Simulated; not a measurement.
## SiC: field-gradient calculation

SiC (4 atoms in the cell), computed with DFT, PBEsol, PAW with the program's default frozen-core files, scalar-relativistic, no spin polarisation.

The structure derives from an entry of the Crystallography Open Database. It belongs to a series of runs on one base structure; here: equal xy, yz and zx shear strains of -3 %, PAW files. Figures and captions count atoms from 1; the log counts them from 0 in places.

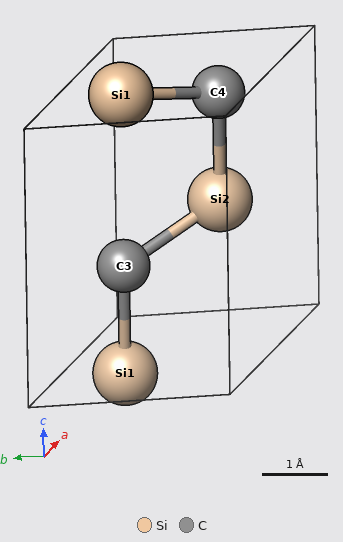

Fig. 1: The structure as given in the input (ball-and-stick view of the cell of the calculation, seen at an oblique angle; atoms are numbered from 1 in the order of the input). An atom can appear more than once, as a periodic image.

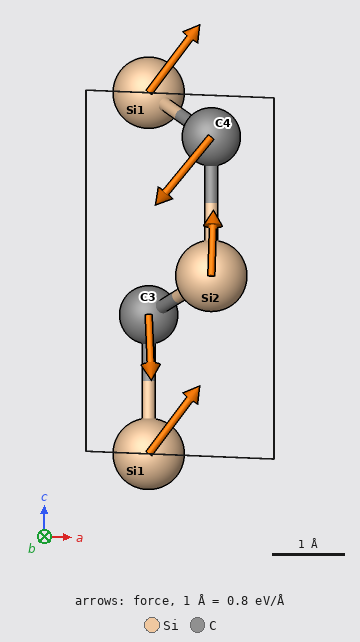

Fig. 2: Forces on the atoms as orange arrows (ball-and-stick view of the cell of the calculation, along the b axis; atoms are numbered from 1 in the order of the input). The largest act on C4 (1.01 eV/Å); Si1 (0.97 eV/Å); C3 (0.78 eV/Å); Si2 (0.78 eV/Å). The geometry is not a stationary point of this energy.

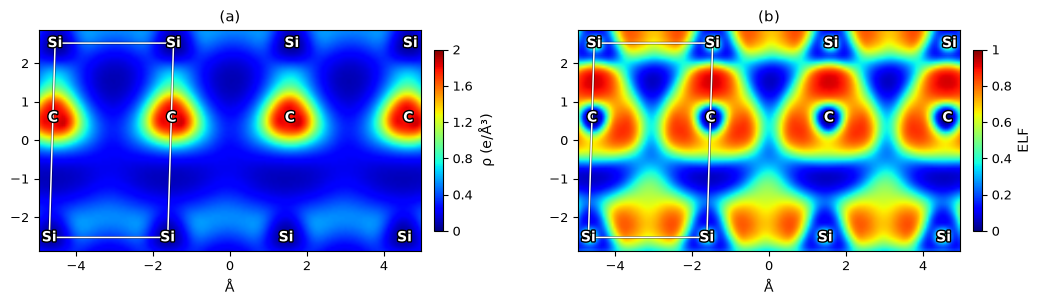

Fig. 3: (a) valence charge density (pseudo); (b) ELF on the (100) plane of the conventional cell. The section cuts through Si and C sites. Away from the nuclei the density in this plane falls to 0.09 e/Å³ at its lowest. In a PAW calculation such maps are meaningful between the atoms, not at the nuclei.

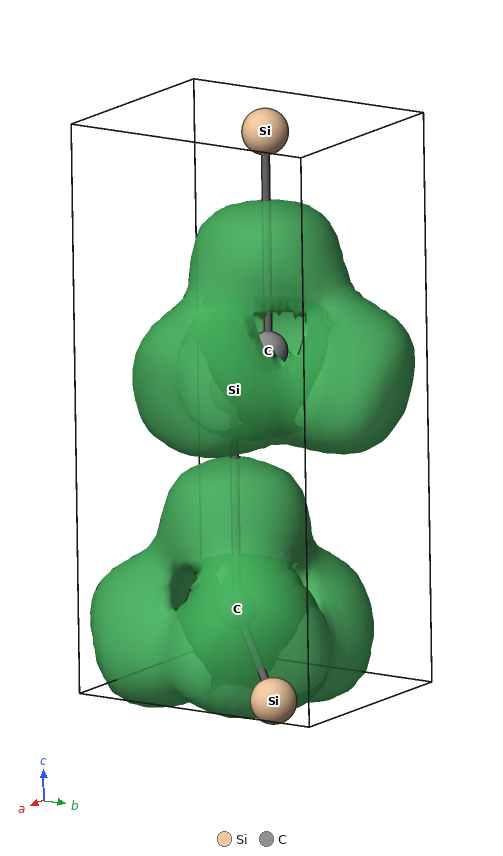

Fig. 4: Isosurface of the electron localisation function at 0.7 (green), seen slightly off an axis. Only the valence region is drawn (cores and ρ < 0.01 e/Å³ removed). Sticks mark near contacts. The outline is the cell set on symmetry axes. Values along the shortest contacts: Si–C (1.87 Å): the ELF peaks at about 0.95 between the atoms (a covalent bond).

The input that produced these results follows, with the program's output.

Input file:
```yaml
crystal:
  lattice:
    - [3.0759982064, -0.0461399731, -0.0461399731]
    - [-1.577957492, 2.6869625754, -0.0168884023]
    - [-0.07572, -0.07572, 5.048]
  atoms:
    - { symbol: Si, position: [0.3333333333, 0.6666666667, 0.0] }
    - { symbol: Si, position: [0.6666666667, 0.3333333333, 0.5] }
    - { symbol: C, position: [0.3333333333, 0.6666666667, 0.385] }
    - { symbol: C, position: [0.6666666667, 0.3333333333, 0.885] }
kpoints:
  mp_grid: { grid: [15, 15, 8] }
scf:
  occupations: { method: fermi_dirac, width: 0.08 }
hamiltonian:
  xc: pbesol
  pseudopotentials: { kind: paw }
output:
  forces: true
  stress: true
  eigenvalues: true
  efg: { contact_densities: true }
  write_density: true
  write_potential: true
  elf: true
  volumetric_format: npy
```

Launched with:
```bash
dft run input.yaml --threads 1 --pin off --max-ram 6144MiB --backend cpu --events-out ev --progress --plain --runs-dir out
```

The program's output:
```
Engine: dft, aarch64-unknown-linux-gnu
Pseudopotentials: kind: paw
Pseudopotential: Si, paw, valence charge 4, recommended cutoff 420 eV (normal), Si.paw
Pseudopotential: C, paw, valence charge 4, recommended cutoff 420 eV (normal), C.paw
Functional definition: PBEsol
  exchange = pbesol_x
  correlation = pbesol_c
Crystal: 4 atoms, lattice volume = 41.336 Å³
Basis set: ecut = 420 eV, 799 PW (Γ), exchange–correlation on 48×48×72 points (8 copies of the dense FFT grid, shifted against one another)
Bands: 12, of which v1, the nominal top of the filled ones, is band 8 counted from 1 (7 counted from 0)
Symmetry: 1 space group operations
Space group: P1 (ITA 1), of the structure as read, at distance tolerance 3.5e-5 Å
k-points: 901 of 1800 (time reversal used)
Non-local potential: Si, projectors of the file, l = 0: 2, l = 1: 2, l = 2: 2
Non-local potential: C, projectors of the file, l = 0: 2, l = 1: 2, l = 2: 1
PAW form: soft (Blöchl's): semilocal exchange-correlation on the pseudo side does not see the compensation charge
PAW frozen core: Si, regenerated for the run's functional, and the local potential with it (the file was generated under x = pbe(κ = 0.804, μ = 0.2195149727645171), c = pbe(β = 0.06672455060314922))
PAW frozen core: C, regenerated for the run's functional, and the local potential with it (the file was generated under x = pbe(κ = 0.804, μ = 0.2195149727645171), c = pbe(β = 0.06672455060314922))
PAW one-centre angular grid: Si, 110 points (default); XC on 64 Gauss nodes
PAW one-centre angular grid: C, 110 points (default); XC on 64 Gauss nodes
Initial density: superposition of atomic densities (neutral atoms: chi_scale 0, normalization atom), corrected by the library's trained network
Initial wavefunctions: pseudopotential atomic-orbital guess
Functional: x = pbesol(κ = 0.804, μ = 0.12345679012345678), c = pbesol(β = 0.046)
SCF iter   1: F=—  HF=-1737.311629 eV  |F-HF|=—  |Δ(HF+E_count)|=         —  Δρ=8.34e-3  dr2=3.51e-2  ethr=1.77e-3  ⟨swp⟩=5.1  Hψ=70576  notcnv=0
preconditioner: auto → none  [insulator: Δε(μ)=1.985 eV  Ē_g=11.778 eV  σ=0.080 eV  W_gap=1.00  n_scr=4 (ndim 8)  ℏωp=23.1 eV  f_vac=0.000  D(μ)=0.00/eV (n_scr^D=0)  ε∞_Penn≈4.8]
SCF iter   2: F=—  HF=-1737.301945 eV  |F-HF|=—  |Δ(HF+E_count)|=   9.68e-3  Δρ=2.38e-3  dr2=1.88e-3  ethr=2.20e-4  ⟨swp⟩=2.7  Hψ=26897  notcnv=0
SCF iter   3: F=—  HF=-1737.301434 eV  |F-HF|=—  |Δ(HF+E_count)|=   5.12e-4  Δρ=7.63e-4  dr2=1.73e-4  ethr=1.18e-5  ⟨swp⟩=2.0  Hψ=16492  notcnv=0
SCF iter   4: F=—  HF=-1737.301429 eV  |F-HF|=—  |Δ(HF+E_count)|=   4.20e-6  Δρ=1.13e-4  dr2=2.97e-6  ethr=1.08e-6  ⟨swp⟩=2.0  Hψ=18020  notcnv=0
SCF iter   5: F=—  HF=-1737.301437 eV  |F-HF|=—  |Δ(HF+E_count)|=   7.31e-6  Δρ=4.38e-5  dr2=2.00e-6  ethr=1.85e-8  ⟨swp⟩=2.5  Hψ=17082  notcnv=0
SCF iter   6: F=-1737.301436 eV  HF=-1737.301436 eV  |F-HF|=8.53e-9  |Δ(HF+E_count)|=   5.29e-7  Δρ=5.14e-6  dr2=1.29e-8  ethr=6.25e-10  ⟨swp⟩=7.0  Hψ=69528  notcnv=0
SCF 1 converged in 6 iterations: F = -1737.301436 eV  dr2 = 1.29e-8
  greatest PAW one-centre occupation: 0.644 electrons in one spin orbital (limit 2), on the C atom at site 3 (counted from 0), in its partial waves of l = 0
SCF converged after 6 iterations
Free energy (F): -1737.301436 eV
Harris-Foulkes:  -1737.301436 eV  (|F-HF|=8.53e-9)
Internal energy: -1737.301436 eV  (E = F + TS)
E sigma→0 (E₀):  -1737.301436 eV
Entropy (-TS):   -0.000000 eV (-0.000 meV/atom)
Fermi energy:    10.852738 eV
--- Per-component energies (eV) ---
  E_band       = 56.384032
  E_kinetic    = 270.898308
  E_local      = -209.695714  (includes V_loc(G=0)·N_el)
  E_nonlocal   = 104.001556
  E_hartree    = 64.126536
  E_xc         = -209.367057
  E_vxc        = -218.458984  (∫ρ·V_xc dr)
  E_paw        = -1188.678853  (= ΣΔE_a)
  E_vpaw       = -18.613413  (= ΣTr[D̂ρ^β])
  E_aug_tail   = 0.000027  (compensation charges beyond the density's cutoff)
  E_ewald      = -568.691562
  E_core_change = 0.105322  (= ΣΔE_core)
  E_smearing   = -0.000000  (= −TS)
  E_closure    = -0.000000  (closes the sum)
  Σ components = -1737.301436   (vs F -1737.301436, Δ=0.00e0)
--- Forces (eV/Å), atoms counted from 1 ---
  atom   1  Si     0.52113484     0.22758168     0.78445405
  atom   2  Si    -0.10014121     0.18846504     0.74780098
  atom   3  C      0.16336050    -0.18829135    -0.74395004
  atom   4  C     -0.58433881    -0.22774611    -0.78836829
  max |Σ_I F_I| component: 6.33e-5 eV/Å
--- Stress (GPa, compression-positive) ---
        2.273393       7.259720       4.945065
        7.259720       2.275536       4.930671
        4.945066       4.930671      -2.801671
  P = ⅓ Tr σ = 0.5824 GPa (5.824 kbar)
--- PAW observables at the nuclei: V_zz in 10²¹ V/m², potentials from the cell's mean, atoms counted from 1 ---
  atom   1  Si V_zz =    -1.818396   η = 0.9416   by run symmetry: allowed
            electrostatic potential = -1362.125757 V   contact ρ = 12757.829418 e/Å³
  atom   2  Si V_zz =    +1.771513   η = 0.4394   by run symmetry: allowed
            electrostatic potential = -1362.115791 V   contact ρ = 12757.811330 e/Å³
  atom   3  C  V_zz =    -0.477430   η = 0.4115   by run symmetry: allowed
            electrostatic potential = -418.423182 V   contact ρ = 859.810633 e/Å³
  atom   4  C  V_zz =    -0.588465   η = 0.2703   by run symmetry: allowed
            electrostatic potential = -418.427225 V   contact ρ = 859.819596 e/Å³
--- Band table (eV; the first three rows and the last of 901) ---
  k-point 0: bands = ["-6.0191", "-2.4747", "0.9725", "8.0610", "8.2674", "9.3658", "9.4722", "9.8141", "14.2193", "15.6244", "15.9668", "16.4584"]
  k-point 1: bands = ["-5.9426", "-2.7986", "1.4231", "8.1020", "8.3069", "9.2181", "9.3109", "9.5524", "14.2871", "15.9449", "15.9891", "16.4836"]
  k-point 2: bands = ["-5.7143", "-3.4744", "2.4749", "8.1313", "8.2350", "8.4259", "9.1586", "9.3479", "14.4897", "16.0712", "16.3048", "16.5751"]
  k-point 900: bands = ["-2.8831", "-0.8972", "1.7218", "3.2361", "4.3735", "5.7221", "7.2771", "7.7239", "12.5474", "13.5358", "16.1769", "17.0273"]
```

File rho_z.tsv:
```
# z_ang	rho[e/angstrom^3]
# format = dft-planar-average/11
# lattice	3.075998206	-0.046139973	-0.046139973
# lattice	-1.577957492	2.686962575	-0.016888402
# lattice	-0.075720000	-0.075720000	5.048000000
# sites	4
# site	14	-0.026638926	1.775928393	-0.026638926
# site	14	1.486819640	0.827034210	2.487610550
# site	6	-0.055791126	1.746776193	1.916841074
# site	6	1.457667440	0.797882010	4.431090550
0.000000	4.418409e-1
0.140254	3.569305e-1
0.280508	2.904913e-1
0.420761	2.466840e-1
0.561015	2.216745e-1
0.701269	2.095583e-1
0.841523	2.075342e-1
0.981776	2.170729e-1
1.122030	2.419565e-1
1.262284	2.857489e-1
1.402538	3.487824e-1
1.542791	4.256662e-1
1.683045	5.054492e-1
1.823299	5.756253e-1
1.963553	6.237377e-1
2.103807	6.354928e-1
2.244060	6.020164e-1
2.384314	5.306605e-1
2.524568	4.417952e-1
2.664822	3.569655e-1
2.805075	2.905916e-1
2.945329	2.468212e-1
3.085583	2.218188e-1
3.225837	2.096853e-1
3.366090	2.076260e-1
3.506344	2.171185e-1
3.646598	2.419513e-1
3.786852	2.856942e-1
3.927106	3.486877e-1
4.067359	4.255552e-1
4.207613	5.053660e-1
4.347867	5.756210e-1
4.488121	6.238323e-1
4.628374	6.356523e-1
4.768628	6.021806e-1
4.908882	5.307800e-1
```

File v_z.tsv:
```
# z_ang	v_es[eV]	v_tot[eV]
# format = dft-planar-average/11
# xc	pbesol
# density_cutoff_ev	1680
# datasets	Si=:simpson_from_first_knot:soft:shift=-540422	C=:simpson_from_first_knot:soft:shift=-124771
# lattice	3.075998206	-0.046139973	-0.046139973
# lattice	-1.577957492	2.686962575	-0.016888402
# lattice	-0.075720000	-0.075720000	5.048000000
# sites	4
# site	14	-0.026638926	1.775928393	-0.026638926
# site	14	1.486819640	0.827034210	2.487610550
# site	6	-0.055791126	1.746776193	1.916841074
# site	6	1.457667440	0.797882010	4.431090550
0.000000	-4.894767e0	-1.817362e1
0.140254	-3.310462e0	-1.586956e1
0.280508	-1.313668e0	-1.297502e1
0.420761	1.267058e0	-9.429220e0
0.561015	4.201341e0	-5.720939e0
0.701269	7.027102e0	-2.476927e0
0.841523	9.109706e0	-2.454291e-1
0.981776	1.026704e1	8.546133e-1
1.122030	1.064777e1	1.045995e0
1.262284	1.014609e1	1.240124e-1
1.402538	8.412467e0	-2.247246e0
1.542791	5.522804e0	-5.848383e0
1.683045	2.095592e0	-9.971314e0
1.823299	-1.483863e0	-1.414240e1
1.963553	-4.558608e0	-1.775665e1
2.103807	-6.383522e0	-2.003507e1
2.244060	-6.845576e0	-2.069481e1
2.384314	-6.209280e0	-1.992786e1
2.524568	-4.894694e0	-1.817471e1
2.664822	-3.308794e0	-1.586943e1
2.805075	-1.310525e0	-1.297413e1
2.945329	1.271329e0	-9.427889e0
3.085583	4.206260e0	-5.719128e0
3.225837	7.032165e0	-2.474045e0
3.366090	9.114467e0	-2.409853e-1
3.506344	1.027117e1	8.586602e-1
3.646598	1.065112e1	1.049601e0
3.786852	1.014867e1	1.287363e-1
3.927106	8.414473e0	-2.242271e0
4.067359	5.524564e0	-5.843696e0
4.207613	2.097486e0	-9.966962e0
4.347867	-1.481554e0	-1.413826e1
4.488121	-4.555875e0	-1.775248e1
4.628374	-6.380692e0	-2.003114e1
4.768628	-6.843196e0	-2.069145e1
4.908882	-6.207918e0	-1.992557e1
```

Summary:

```json
{"quantity": "outcome", "value": "converged"}
{"quantity": "space group (tolerance 0.01 Å)", "value": "P1 (1)"}
{"quantity": "electrons treated", "value": "16"}
{"quantity": "free energy", "value": "−1737.3014 eV"}
{"quantity": "Fermi energy", "value": "10.853 eV"}
{"quantity": "pressure", "value": "0.58 GPa"}
{"quantity": "field gradient V_zz (10²¹ V/m²)", "value": "Si −1.82, Si 1.77, C −0.48, C −0.59"}
{"quantity": "largest force (length of the vector)", "value": "1.007 eV/Å"}
{"quantity": "hardware", "value": "1 thread of Arm Neoverse V2, 24 GiB of memory available, shared host"}
{"quantity": "wall time", "value": "52 s"}
{"quantity": "peak memory", "value": "0.78 GiB"}
```
